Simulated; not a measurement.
# GaS (P6_3/mmc): band gap by G0W0 on HSE06

Wanted: the fundamental gap of GaS (P6_3/mmc) with a many-body correction, and what it costs.

Main program and level: unnamed code; HSE06, then G0W0 on it, plane waves, PAW.

**The experiments to reproduce.**

- Gap 3.05 eV: direct gap; 77 K; bulk crystal (earlier work) (quoted in “Vapor-liquid-solid growth of highly-mismatched semiconductor nanowires with high-fidelity van der Waals layer stacking”, 2022, arxiv:2211.03366).

- Gap 2.58 eV: gap from photoconductivity onset (indirect); photoconductivity spectroscopy; 300 K; bulk crystal (layered crystal grown by chemical vapour transport with I2) (“Photoelectric Properties of GaS1−xSex (0 ≤ x ≤ 1) Layered Crystals”, 2024, pmc:11054839).

- Gap 2.52 eV: optical gap from photocurrent edge; photoconductivity spectroscopy; bulk crystal (thick flake, 300-350 nm, on Au electrodes) (“Growth and Liquid-Phase Exfoliation of GaSe1−xSx Crystals”, 2022, pmc:9605154).

Report form: the programs' logs are mostly left out.

In doubt: masses and optical values from hybrid runs of this build are listed as unsure (step 3), which bears on the screening that GW takes from such a start.

### 1. The structure

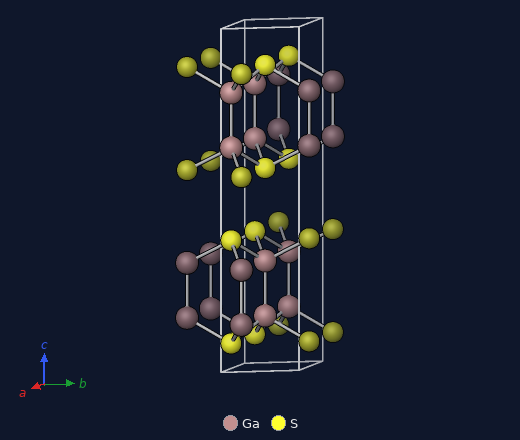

Start, viewed slightly off an axis; gallium pink, sulfur yellow. 2×1×1 cells are drawn. Some periodic images of atoms are drawn too.

The cell and positions come from the Crystallography Open Database and are kept as given unless a step says otherwise. The default PAW set here is soft_2. Its files were made with PBE.

### 2. The starting point: HSE06

The screened hybrid is the usual rung above semilocal functionals: a quarter of exact exchange, cut off beyond a few ångström.

This step: DFT, HSE06, plane waves, PAW.

Contents of input.yaml:

```yaml
crystal:
  lattice:
    - [3.585, 0.0, 0.0]
    - [-1.7925, 3.1047010726, 0.0]
    - [0.0, 0.0, 15.5]
  atoms:
    - { symbol: Ga, position: [0.3333333333, 0.6666666667, 0.17] }
    - { symbol: Ga, position: [0.6666666667, 0.3333333333, 0.67] }
    - { symbol: Ga, position: [0.3333333333, 0.6666666667, 0.33] }
    - { symbol: Ga, position: [0.6666666667, 0.3333333333, 0.83] }
    - { symbol: S, position: [0.3333333333, 0.6666666667, 0.6] }
    - { symbol: S, position: [0.6666666667, 0.3333333333, 0.1] }
    - { symbol: S, position: [0.3333333333, 0.6666666667, 0.9] }
    - { symbol: S, position: [0.6666666667, 0.3333333333, 0.4] }
kpoints:
  mp_grid: { grid: [6, 6, 2] }
  band_path:
    path:
      - [0.0, 0.0, 0.0]
      - [0.5, 0.0, 0.0]
      - [0.33333333, 0.33333333, 0.0]
      - [0.0, 0.0, 0.5]
      - [0.5, 0.0, 0.5]
      - [0.33333333, 0.33333333, 0.5]
    npoints: 1
hamiltonian:
  xc: hse06
scf:
  occupations: { method: fixed }
  n_extra_bands: 6
output:
  eigenvalues: true
```

The run is started by

```sh
$ dft run input.yaml --threads 3 --pin off --max-ram 64512MiB --backend cuda --events-out ev --progress --plain --runs-dir out --devices 1 --max-vram 24GiB  # rebuilt from the run's record
```

The job ended after 30 s (1 × NVIDIA H100 80GB HBM3 (shared by 3 runs) with 3 threads of AMD EPYC 7R13 (Zen 3), shared host; peak memory 1.7 GiB).

Numbers from this step:

```
gap                     : 2.275 eV
valence top at          : Γ
conduction bottom at    : M
least direct gap        : 2.634 eV
exact-exchange fraction : 0.25
```

The gap is indirect, with the least direct gap 0.36 eV higher.

### 3. One-shot GW

Now the one-shot GW correction: screening in the RPA, then the self-energy of the levels asked for.

This step: G0W0 on HSE06, plane waves, PAW.

input.yaml, the sections that differ from step 2:

```yaml
kpoints:
  mp_grid: { grid: [6, 6, 2] }
scf:
  occupations: { method: fixed }
gw:
  n_empty_bands: 1278
  ecut_chi: 220.0
  qp_bands: [v2, c2]
  qp_kpoints: band_edges
  screening: { model: contour_deformation }
# crystal, hamiltonian: as in step 2
# output: removed
```

The job ended after 6.4 min (1 × NVIDIA H100 80GB HBM3 (shared by 3 runs) with 3 threads; peak memory 6.3 GiB).

This step gave:

```
bands summed                                 : 1316
RPA ε∞ on this mesh (eigenvalues)            : 4.344, 5.443, 5.443
plane waves in the screening matrix          : 1327
q-points in the mesh                         : 72
G0W0 gap on the mesh                         : 2.802 eV
k of the valence top                         : 0, 0, 0
k of the conduction bottom                   : 0, -0.5, 0
starting gap on the mesh                     : 2.275 eV
Z at the valence top                         : 0.7926
Z at the conduction bottom                   : 0.8182
least direct G0W0 gap on the computed points : 3.140 eV
```

The gap on the mesh goes from 2.28 eV to 2.80 eV, a correction of +0.53 eV. Between the two edge states, bare exchange in place of the xc potential would open the gap by 5.19 eV, and correlation takes back 4.66 eV.

Limits: finite bands, cutoff and mesh; no spin-orbit coupling. v1 is the top filled band, c1 the lowest empty one. Levels before and after the correction, in eV, zero at the valence-band top of each column:

|  | conduction bottom | valence top |
| --- | --- | --- |
| HSE06 | 2.28 | 0.00 |
| G0W0 | 2.80 | 0.00 |

|  | level | occupation | energy (eV) |
| --- | --- | --- | --- |
| HSE06 | Γ v2 | 2 | -1.524 |
| HSE06 | Γ v1 | 2 | 0.000 |
| HSE06 | Γ c1 | 0 | 2.634 |
| HSE06 | Γ c2 | 0 | 3.343 |
| HSE06 | (0 -0.5 0) v2 | 2 | -2.301 |
| HSE06 | (0 -0.5 0) v1 | 2 | -1.729 |
| HSE06 | (0 -0.5 0) c1 | 0 | 2.275 |
| HSE06 | (0 -0.5 0) c2 | 0 | 2.619 |
| G0W0 | Γ v2 | 2 | -1.569 |
| G0W0 | Γ v1 | 2 | 0.000 |
| G0W0 | Γ c1 | 0 | 3.140 |
| G0W0 | Γ c2 | 0 | 3.909 |
| G0W0 | (0 -0.5 0) v2 | 2 | -2.347 |
| G0W0 | (0 -0.5 0) v1 | 2 | -1.771 |
| G0W0 | (0 -0.5 0) c1 | 0 | 2.802 |
| G0W0 | (0 -0.5 0) c2 | 0 | 3.164 |

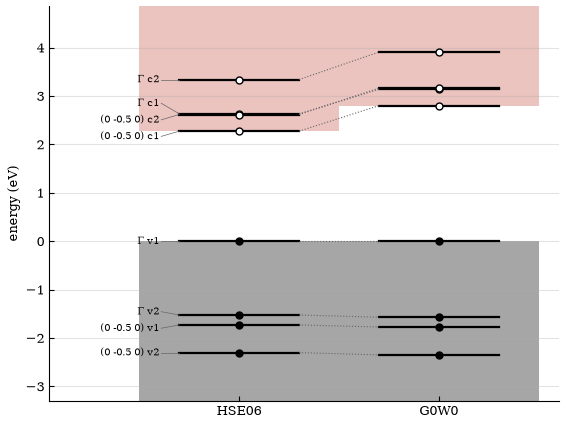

Levels before and after the correction. Shaded: valence and conduction bands. Filled marks are occupied levels, open marks empty ones.

Mean over the mesh in bins of 0.25 1/Å. Table of static inverse dielectric function, diagonal by length of q+G:

| length of q+G (Å⁻¹) | static inverse dielectric function, diagonal |
| --- | --- |
| 0.30 | 0.226 |
| 0.99 | 0.385 |
| 1.77 | 0.597 |
| 2.75 | 0.786 |
| 3.51 | 0.871 |
| 4.25 | 0.925 |
| 5.00 | 0.957 |
| 6.00 | 0.978 |
| 6.75 | 0.987 |
| 7.49 | 0.993 |

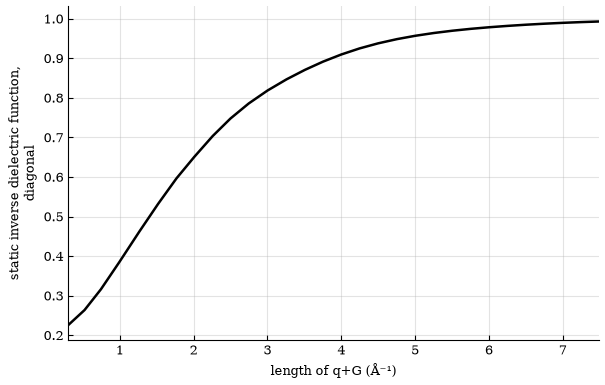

Static inverse dielectric function, diagonal, plotted against length of q+G.

How the two edges are built up, in eV (the quasiparticle level is the starting level plus Σx plus Σc less Vxc):

| run | edge | start | Σx | Σc | Vxc | Z | QP |
| --- | --- | --- | --- | --- | --- | --- | --- |
| G0W0 | valence top | 5.85 | -17.49 | 1.11 | -15.84 | 0.79 | 5.31 |
| G0W0 | conduction bottom | 8.13 | -7.64 | -3.55 | -11.18 | 0.82 | 8.11 |

For a hybrid start, Vxc holds its share of exact exchange.

### 4. Results

| Item | Value |
| --- | --- |
| HSE06 gap | 2.28 eV, indirect |
| G0W0 gap on the mesh | 2.80 eV, from k = Γ to k = (0.000, -0.500, 0.000) |
| GW settings | 6×6×2 mesh, 1278 empty bands, screening to 220 eV |
| known limits | not at the basis limit; no spin-orbit coupling |

What this shows: G0W0 changes the gap by +0.53 eV, from 2.28 eV to 2.80 eV on the mesh: the valence edge shifts by −0.54 eV and the conduction edge by −0.01 eV on the run's own scale. Z is 0.79 and 0.82 at the edges, as usual for well-defined quasiparticles. The GW step took 6.4 min, about 13 times the 30 s of the HSE06 step. Bands and cutoff are finite, so the gap is not at the basis limit. The miss can reach some tenths of an eV and take either sign; the mesh is an error of its own. Against experiment, by G0W0@HSE06: the direct gap of 3.14 eV lies +0.09 eV from the measured 3.05 eV (direct, 77 K, quoted 2022); the gap of 2.80 eV lies +0.22 eV from the measured 2.58 eV (transport, 300 K, 2024); the gap of 2.80 eV lies +0.28 eV from the measured 2.52 eV (optical, 2022). An exciton line or allowed optical edge lies below the quasiparticle gap by the binding energy; a forbidden edge can push the onset above it. The calculation has static nuclei and no excitons; a measured gap holds zero-point and thermal motion, which mostly lowers it. The many-body steps are scalar-relativistic: spin-orbit coupling is not in them.

[Paths, hosts, dates, memory and timing lines, banners, echoed tables and standing remarks are left out of the program output.]

[Logs are printed without paths, hosts, clocks, repeated set-up lines and the standing remarks that a program may print on its own settings, such as how far it seeks lower states.]

[Runs of the session that timed out or met a known fault of the program may be left out.]

[Cells called generated may have been cut or substituted from an entry of the Crystallography Open Database or the Materials Project.]

[Hosts, paths, dates, database ids (printed as entryN), source tags and the programs' standing remarks are cut or masked in the printed files.]
